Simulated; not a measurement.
# Counting the atoms in a cell of K₂PdBr₄

K₂PdBr₄, tetragonal, space group P4/mmm (No. 123); a = 7.546 Å and c = 4.426 Å. This is the relaxed structure, by PBE.

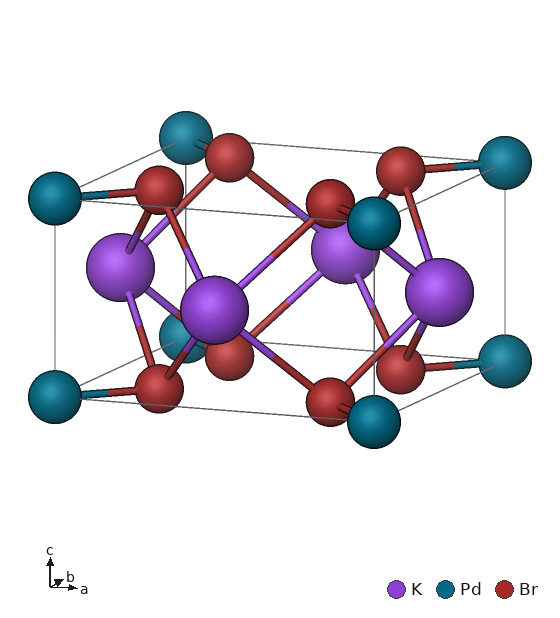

The picture shows more atoms than one cell owns: a corner is shared by eight cells, an edge by four and a face by two. That gives:

```
element        place  drawn  share of each  atoms
      K    on a face      4            1/2      2
     Pd  at a corner      8            1/8      1
     Br    on a face      8            1/2      4
```

So the cell holds 2 K, 1 Pd and 4 Br, which is one formula unit of K₂PdBr₄.

Its volume is 252.01 Å³ and the atoms in it weigh 504.23 u, so the density is 504.23 × 1.6605 / 252.01 = 3.32 g/cm³.

The run says nothing on whether this crystal structure is the stable one.

Cost of the run (cell relaxation, PBE, K2PdBr4, 7 atoms, k-mesh 4×4×6, cutoff 420 eV): 45 s of wall time on 1 thread of Intel Xeon Platinum 8375C at 2.90GHz (Ice Lake), shared host.
